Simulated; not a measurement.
# Grüneisen parameters and expansion of TaC (Fm-3m)

Aim: how the vibrations of TaC shift with volume, and the expansion that follows.

Program: an electronic-structure code. Level of theory: DFT LDA, scalar-relativistic, plane waves, PAW; PAW set soft_1. Results are calculated unless marked as measured.

The database entry behind the starting cell differs from later determinations by our own check (0.1 to 0.3 % short, probably kX units), so it need not match the best structure at ambient conditions.

## Step 1: Starting point

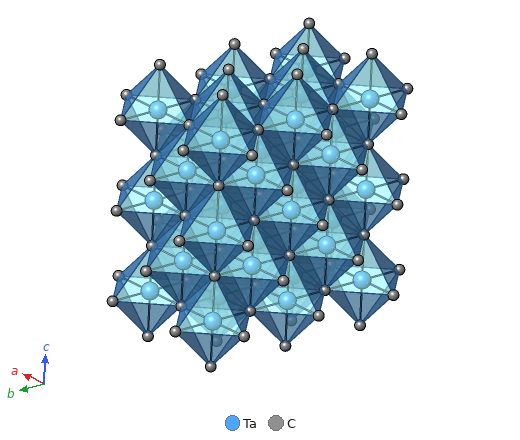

The cell as given, from a free direction (tantalum blue, carbon grey). 1×2×2 cells are drawn. This picture shows the conventional cell, with its axes. Some periodic images of atoms are drawn too.

## Step 2: Probe on a coarse mesh

A cheap single point shows whether the cell is a metal or an insulator and how far it is from rest; that sets the k-mesh and the occupations of what follows.

input.yaml

```yaml
crystal:
  lattice:
    - [0.0, 2.223, 2.223]
    - [2.223, 0.0, 2.223]
    - [2.223, 2.223, 0.0]
  atoms:
    - { symbol: Ta, position: [0.0, 0.0, 0.0] }
    - { symbol: C, position: [0.5, 0.5, 0.5] }
kpoints:
  mp_grid: { grid: [8, 8, 8] }
hamiltonian:
  xc: lda
  pseudopotentials: { kind: paw, paw: { folder: soft_1 }, xc_functional: pbe }
scf:
  occupations: { method: gaussian, width: 0.1 }
  lower_state_search: "off"
output:
  forces: true
  stress: true
  eigenvalues: true
```

On the command line:

```console
> dft run input.yaml --threads 8 --pin off --max-ram 16384MiB --backend cpu --events-out ev --progress --plain --runs-dir out
```

Numbers of over 12 decimals in the logs are rounded to 6 here.

The log of the run:

```text
Engine: dft, aarch64-unknown-linux-gnu
Pseudopotentials: kind: paw
Pseudopotential: Ta, paw, valence charge 13, recommended cutoff 420 eV (normal), soft_1/Ta.paw
Pseudopotential: C, paw, valence charge 4, recommended cutoff 420 eV (normal), soft_1/C.paw
Functional definition: SPW92
  exchange = slater_x
  correlation = pw_c
Crystal: 2 atoms, lattice volume = 21.971 Å³
Basis set: ecut = 420 eV, 411 PW (Γ)
Bands: 13, of which v1, the nominal top of the filled ones, is band 9 counted from 1 (8 counted from 0)
Symmetry: 48 space group operations
Space group: Fm-3m (ITA 225), of the structure as read, at distance tolerance 2.8e-5 Å
k-points: 29 of 512
Non-local potential: Ta, projectors of the file, l = 0: 3, l = 1: 2, l = 2: 2, l = 3: 1
Non-local potential: C, projectors of the file, l = 0: 2, l = 1: 2, l = 2: 1
PAW form: soft (Blöchl's): semilocal exchange-correlation on the pseudo side does not see the compensation charge
PAW frozen core: Ta, regenerated for the run's functional, and the local potential with it (the file was generated under x = pbe(κ = 0.804, μ = 0.219515), c = pbe(β = 0.066725))
PAW frozen core: C, regenerated for the run's functional, and the local potential with it (the file was generated under x = pbe(κ = 0.804, μ = 0.219515), c = pbe(β = 0.066725))
PAW one-centre angular grid: Ta, 590 points (default); XC on 64 Gauss nodes
PAW one-centre angular grid: C, 110 points (default); XC on 64 Gauss nodes
Initial density: superposition of atomic densities (chi_scale 0.1, normalization cell, long waves kept (reshape's long-wave potential 0.00 eV rms))
Initial wavefunctions: pseudopotential atomic-orbital guess
Functional: x = slater, c = lda
SCF iter   1: F=—  HF=-9928.600961 eV  |F-HF|=—  |Δ(HF+E_count)|=         —  Δρ=1.05e-1  dr2=3.41e0  ethr=3.10e-3  ⟨swp⟩=4.9  Hψ=1795  notcnv=0
preconditioner: auto → none  [metal: Δε(μ)=0.054 eV  Ē_g=11.015 eV  σ=0.100 eV  W_gap=0.29  n_scr=8 (ndim 8)  ℏωp=23.8 eV  f_vac=0.000  D(μ)=1.60/eV (n_scr^D=14)  sad-step TF]
SCF iter   2: F=—  HF=-9928.151241 eV  |F-HF|=—  |Δ(HF+E_count)|=   4.50e-1  Δρ=7.24e-2  dr2=1.64e0  ethr=3.10e-3  ⟨swp⟩=2.0  Hψ=680  notcnv=0  defer=11
SCF iter   3: F=—  HF=-9927.716550 eV  |F-HF|=—  |Δ(HF+E_count)|=   4.35e-1  Δρ=5.27e-3  dr2=5.52e-3  ethr=3.10e-3  ⟨swp⟩=2.0  Hψ=614  notcnv=0  defer=11
SCF iter   4: F=—  HF=-9927.716337 eV  |F-HF|=—  |Δ(HF+E_count)|=   2.13e-4  Δρ=7.32e-4  dr2=3.24e-5  ethr=3.25e-5  ⟨swp⟩=1.4  Hψ=649  notcnv=0  defer=11
SCF iter   5: F=—  HF=-9927.716419 eV  |F-HF|=—  |Δ(HF+E_count)|=   8.21e-5  Δρ=1.30e-4  dr2=2.64e-6  ethr=1.91e-7  ⟨swp⟩=2.3  Hψ=615  notcnv=0  defer=11
SCF iter   6: F=—  HF=-9927.716418 eV  |F-HF|=—  |Δ(HF+E_count)|=   1.03e-6  Δρ=5.77e-5  dr2=5.30e-7  ethr=1.55e-8  ⟨swp⟩=2.0  Hψ=618  notcnv=0  defer=11
SCF iter   7: F=-9927.716418 eV  HF=-9927.716418 eV  |F-HF|=2.97e-8  |Δ(HF+E_count)|=   2.56e-7  Δρ=1.51e-5  dr2=3.72e-8  ethr=5.88e-10  ⟨swp⟩=4.5  Hψ=1593  notcnv=0
SCF 1 converged in 7 iterations: F = -9927.716418 eV  dr2 = 3.72e-8
  greatest PAW one-centre occupation: 0.999 electrons in one spin orbital (limit 2), on the Ta atom at site 0 (counted from 0), in its partial waves of l = 0
SCF converged after 7 iterations
Free energy (F): -9927.716418 eV
Harris-Foulkes:  -9927.716418 eV  (|F-HF|=2.97e-8)
Internal energy: -9927.711071 eV  (E = F + TS)
E sigma→0 (E₀):  -9927.713744 eV
Entropy (-TS):   -0.005347 eV (-2.674 meV/atom)
Fermi energy:    19.883921 eV
--- Per-component energies (eV) ---
  E_band       = -68.867393
  E_kinetic    = 480.928481
  E_local      = -548.704735  (includes V_loc(G=0)·N_el)
  E_nonlocal   = 18.631831
  E_hartree    = 194.988606
  E_xc         = -366.623664
  E_vxc        = -293.663394  (∫ρ·V_xc dr)
  E_paw        = -8150.155515  (= ΣΔE_a)
  E_vpaw       = -116.032866  (= ΣTr[D̂ρ^β])
  E_aug_tail   = 0.000122  (compensation charges beyond the density's cutoff)
  E_ewald      = -1557.098026
  E_core_change = 0.321830  (= ΣΔE_core)
  E_smearing   = -0.005347  (= −TS)
  E_closure    = -0.000000  (closes the sum)
  Σ components = -9927.716418   (vs F -9927.716418, Δ=0.00e0)
--- Forces (eV/Å), atoms counted from 1 ---
  atom   1  Ta    -0.00000000     0.00000000     0.00000000
  atom   2  C      0.00000000     0.00000000    -0.00000000
  max |Σ_I F_I| component: 9.86e-31 eV/Å
--- Stress (GPa, compression-positive) ---
       -7.410240      -0.000000      -0.000000
        0.000000      -7.410240       0.000000
        0.000000      -0.000000      -7.410240
  P = ⅓ Tr σ = -7.4102 GPa (-74.102 kbar)
--- Band table (eV; the first three rows and the last of 29) ---
  k-point 0: bands = [... 5 lower, 18.3154, 18.3154, 18.3154, 19.2253, 19.2253, 19.2253, 20.3312, 20.3312]
  k-point 1: bands = [... 5 lower, 16.7202, 17.2191, 17.2191, 18.9884, 18.9884, 19.9957, 22.5327, 22.5327]
  k-point 2: bands = [... 5 lower, 14.4885, 15.5797, 15.5797, 20.0884, 20.0884, 20.7278, 25.4854, 25.4854]
  k-point 28: bands = [... 5 lower, 14.3919, 14.7373, 14.7373, 21.2994, 21.2994, 23.7915, 24.6687, 26.1845]
```

The job ended after 0.91 s (8 threads of Arm Neoverse V1, shared host; peak memory 0.27 GiB; 1.8 s of CPU time).

In the SCF lines HF is the Harris–Foulkes energy and dr2 the Hartree energy of the density residual, in eV; the loop may stop once dr2 is under the threshold and the program's other checks hold. Hψ counts applications of the Hamiltonian.

This step gave:

* pressure: -7.410 GPa
* volume per atom: 10.99 Å³/atom
* gap on the k-mesh: 0 eV

The start is under -7.4 GPa at this level and looks like a metal on this mesh.

## Step 3: Relaxation

Phonons are second derivatives about a minimum, so cell and atoms are relaxed first, inside the symmetry of the start.

Edit input.yaml of step 2 so:

```diff
@@ -9,3 +9,3 @@
 kpoints:
-  mp_grid: { grid: [8, 8, 8] }
+  mp_grid: { grid: [16, 16, 16] }
 hamiltonian:
@@ -20 +20,6 @@
   eigenvalues: true
+relax:
+  adjacent_minimum: "off"
+  f_tol: 0.005
+  max_steps: 80
+  cell: { stress_tol: 0.05 }
```

The log of the run:

```text
[...]
Crystal: 2 atoms, lattice volume = 21.971 Å³
Basis set: ecut = 420 eV, 411 PW (Γ)
Bands: 13, of which v1, the nominal top of the filled ones, is band 9 counted from 1 (8 counted from 0)
Symmetry: 48 space group operations
[...]
k-points: 145 of 4096
[...]
SCF iter   1: F=—  HF=-9928.614708 eV  |F-HF|=—  |Δ(HF+E_count)|=         —  Δρ=1.06e-1  dr2=3.49e0  ethr=3.10e-3  ⟨swp⟩=5.0  Hψ=8991  notcnv=0
[...]
SCF iter   7: F=-9927.724153 eV  HF=-9927.724153 eV  |F-HF|=2.40e-8  |Δ(HF+E_count)|=   1.78e-7  Δρ=1.38e-5  dr2=3.01e-8  ethr=5.88e-10  ⟨swp⟩=6.1  Hψ=7747  notcnv=0
SCF 1 converged in 7 iterations: F = -9927.724153 eV  dr2 = 3.01e-8
[...]
relax step   1: F+E_penalty+E_count = -9927.72415346 eV  Δ(F+E_penalty+E_count) = +0.000e0 eV  max|allowed force component| = 5.588e-30 eV/Å  Δτ_max = 0.0000 Å  P = -7.480 GPa  Ω = 21.971 Å³  (7 SCF iters, dr2 threshold 1.00e-7 eV, accepted)
Crystal: 2 atoms, lattice volume = 21.224 Å³
[...]
iter 1 solved again at ethr=7.51e-5 eV; its pass at ethr=3.10e-3 eV (dr2=1.28e-2 eV) is discarded
[...]
SCF iter   6: F=-9927.732278 eV  HF=-9927.732278 eV  |F-HF|=3.27e-11  |Δ(HF+E_count)|=  2.06e-10  Δρ=4.00e-7  dr2=3.51e-11  ethr=6.47e-12  ⟨swp⟩=1.5  Hψ=5329  notcnv=0
SCF 2 converged in 6 iterations: F = -9927.732278 eV  dr2 = 3.51e-11
relax step   2: F+E_penalty+E_count = -9927.73227777 eV  Δ(F+E_penalty+E_count) = -8.124e-3 eV  max|allowed force component| = 3.221e-30 eV/Å  Δτ_max = 0.0000 Å  P = +4.789 GPa  Ω = 21.224 Å³  energy of the carried Pulay correction = +1.001e-3 eV  (6 SCF iters, dr2 threshold 2.00e-7 eV, accepted)
Crystal: 2 atoms, lattice volume = 21.509 Å³
[...]
SCF iter   6: F=-9927.735965 eV  HF=-9927.735965 eV  |F-HF|=1.09e-11  |Δ(HF+E_count)|=  5.46e-11  Δρ=1.41e-7  dr2=4.56e-12  ethr=1.00e-12  ⟨swp⟩=1.0  Hψ=5244  notcnv=0
SCF 3 converged in 6 iterations: F = -9927.735965 eV  dr2 = 4.56e-12
relax step   3: F+E_penalty+E_count = -9927.73596484 eV  Δ(F+E_penalty+E_count) = -3.687e-3 eV  max|allowed force component| = 9.729e-30 eV/Å  Δτ_max = 0.0000 Å  P = -0.160 GPa  Ω = 21.509 Å³  energy of the carried Pulay correction = +6.146e-4 eV  (6 SCF iters, dr2 threshold 2.00e-7 eV, accepted)
[...]
relax step   4: F+E_penalty+E_count = -9927.73598216 eV  Δ(F+E_penalty+E_count) = -1.733e-5 eV  max|allowed force component| = 3.616e-30 eV/Å  Δτ_max = 0.0000 Å  P = -0.003 GPa  Ω = 21.500 Å³  energy of the carried Pulay correction = +6.272e-4 eV  (6 SCF iters, dr2 threshold 6.39e-8 eV, accepted)
[...]
SCF iter   8: F=-9927.735419 eV  HF=-9927.735419 eV  |F-HF|=3.64e-12  |Δ(HF+E_count)|=  1.82e-12  Δρ=5.88e-11  dr2=4.62e-19  ethr=1.00e-12  ⟨swp⟩=1.7  Hψ=4715  notcnv=0
SCF 5 converged in 8 iterations: F = -9927.735419 eV  dr2 = 4.62e-19
relax step   5: F+E_penalty+E_count = -9927.73541858 eV  Δ(F+E_penalty+E_count) = +5.636e-4 eV  max|allowed force component| = 2.465e-30 eV/Å  Δτ_max = 0.0000 Å  P = -0.038 GPa  Ω = 21.500 Å³  stress off target by 3.80e-2 GPa  SCF on the basis re-selected at this cell (its energy is not comparable with the rows above)  (8 SCF iters)
basis re-selected at this cell: Δ(F+E_penalty+E_count) = +5.636e-4 eV, ΔP = -0.035 GPa vs the last step (what re-selecting the basis moved, of the pressure what is left beyond the Pulay correction that the steps carried, after the strain that the cell walked since its last selection, with what the two solves' SCF thresholds leave and, on support functions, any second-order correction that the steps lacked; it is no m [...]
SCF converged after 8 iterations
Free energy (F): -9927.735419 eV
[...]
Internal energy: -9927.733780 eV  (E = F + TS)
E sigma→0 (E₀):  -9927.734599 eV
Entropy (-TS):   -0.001639 eV (-0.819 meV/atom)
Fermi energy:    20.118850 eV
[...]
--- Stress (GPa, compression-positive) ---
       -0.038027      -0.000000      -0.000000
       -0.000000      -0.038027      -0.000000
       -0.000000      -0.000000      -0.038027
  P = ⅓ Tr σ = -0.0380 GPa (-0.380 kbar)
--- Band table (eV; the first three rows and the last of 145) ---
  k-point 0: bands = [... 5 lower, 18.7500, 18.7500, 18.7500, 19.6812, 19.6812, 19.6812, 20.8319, 20.8319]
  k-point 1: bands = [... 5 lower, 18.1603, 18.5112, 18.5112, 19.2818, 19.2818, 20.0436, 21.6960, 21.6960]
  k-point 2: bands = [... 5 lower, 17.1332, 17.6359, 17.6359, 19.4418, 19.4418, 20.4758, 23.0784, 23.0784]
  k-point 144: bands = [... 5 lower, 14.7698, 15.1497, 15.1497, 21.8134, 21.8134, 24.4092, 25.3255, 26.9056]
--- Relaxed structure (4 steps of the walk, 4 accepted, 1 SCFs on fresh bases) ---
  F+E_penalty+E_count = -9927.73541858 eV   max|allowed force component| = 2.465e-30 eV/Å   (the final SCF, on the basis selected at the relaxed cell)
  cell:  # Å, volume = 21.5001 Å³
    - [0, 2.207005, 2.207005]
    - [2.207005, 0.0, 2.207005]
    - [2.207005, 2.207005, 0]
  atoms:
    - { symbol: Ta, position: [0, 0, 0] }
    - { symbol: C, position: [0.5, 0.5, 0.5] }
```

Elapsed: 2.7 s, on 8 threads; peak memory 0.35 GiB.

Step by step:

```csv
step,energy less that of the first step (eV),largest force component (eV/Å),pressure (GPa),volume (Å³)
1,0.0000,0.0000,-7.48,21.97
2,-0.0081,0.0000,4.79,21.22
3,-0.0118,0.0000,-0.16,21.51
4,-0.0118,0.0000,0.00,21.50
5*,-0.0113,0.0000,-0.04,21.50
```

Relaxation steps marked * repeat the geometry before them on a plane-wave basis chosen anew for their cell, so energy and pressure can jump there.

The run keeps the 48 symmetry operations that it works with, so distortions that break them were not tested.

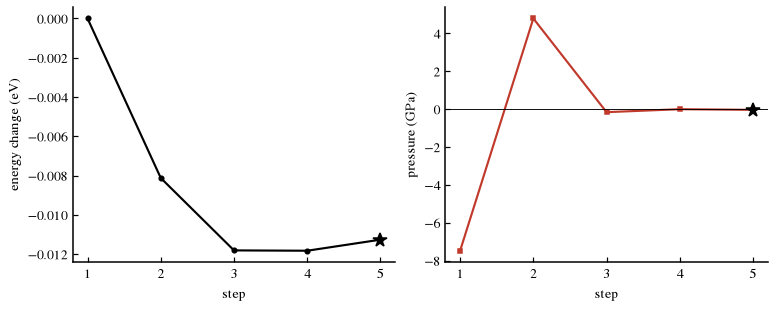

Energy and pressure along the relaxation. Stars mark steps on a basis chosen anew.

```csv
"conventional cell, symmetrised",before,after,change
a (Å),4.446,4.414,-0.7 %
b (Å),4.446,4.414,-0.7 %
c (Å),4.446,4.414,-0.7 %
volume (Å³/atom),10.99,10.75,-2.1 %
```

The relaxed structure:

```xyz
2
Lattice="0.0000 2.2070 2.2070 2.2070 0.0000 2.2070 2.2070 2.2070 0.0000" Properties=species:S:1:pos:R:3 pbc="T T T"
Ta    0.0000    0.0000    0.0000
C     2.2070    2.2070    2.2070
```

This step gave:

```
pressure        : -0.03803 GPa
volume per atom : 10.75 Å³/atom
```

The relaxation ends with a pressure of -0.04 GPa.

## Step 4: Tight relaxation

The relaxation is repeated with tighter thresholds on force and stress, since phonons are sensitive to what is left; a change of mesh or smearing in the input moves the cell too.

input.yaml, the sections that differ from step 3:

```yaml
crystal:
  lattice:
    - [0.0, 2.2070045026, 2.2070045026]
    - [2.2070045026, 0.0, 2.2070045026]
    - [2.2070045026, 2.2070045026, 0.0]
  atoms:
    - { symbol: Ta, position: [0.0, 0.0, 0.0] }
    - { symbol: C, position: [0.5, 0.5, 0.5] }
scf:
  occupations: { method: methfessel_paxton, width: 0.2 }
  lower_state_search: "off"
relax:
  adjacent_minimum: "off"
  f_tol: 0.001
  max_steps: 60
  cell: { stress_tol: 0.01 }
# kpoints, hamiltonian, output: as in step 3
```

The log of the run:

```text
[...]
Crystal: 2 atoms, lattice volume = 21.500 Å³
Basis set: ecut = 420 eV, 411 PW (Γ)
Bands: 13, of which v1, the nominal top of the filled ones, is band 9 counted from 1 (8 counted from 0)
Symmetry: 48 space group operations
[...]
k-points: 145 of 4096
[...]
k-point 144: bands = [... 5 lower, 14.7728, 15.1528, 15.1528, 21.8173, 21.8173, 24.4136, 25.3304, 26.9110]
--- Relaxed structure (3 steps of the walk, 3 accepted, 1 SCFs on fresh bases) ---
[...]
cell:  # Å, volume = 21.4965 Å³
    - [0, 2.206884, 2.206884]
    - [2.206884, 0, 2.206884]
    - [2.206884, 2.206884, 0]
  atoms:
    - { symbol: Ta, position: [0, 0, 0] }
    - { symbol: C, position: [0.5, 0.5, 0.5] }
[key lines of the parts left out:]
SCF converged after 4 iterations
Free energy (F): -9927.733795 eV
Fermi energy:    20.123755 eV
P = ⅓ Tr σ = 0.0001 GPa (0.001 kbar)
```

It took 1.9 s on 8 threads; peak memory 0.35 GiB.

Little changed from the start: no atom moved by 0.005 Å and no cell edge by 0.1 %.

This step gave:

| Property | Result |
| --- | --- |
| pressure | 1.11e-4 GPa |

The residual pressure is 1.1e-4 GPa, small enough for phonons.

[end of part 1 of 3]

[Logs are printed without paths, hosts, clocks, repeated set-up lines and the standing remarks that a program may print on its own settings, such as how far it seeks lower states.]

[Hosts, paths, dates, database ids (printed as entryN), source tags and the programs' standing remarks are cut or masked in the printed files.]

[A step with changed settings may run another functional than the one named; its input shows which.]

[Of the runs on displaced cells, only some may be shown.]
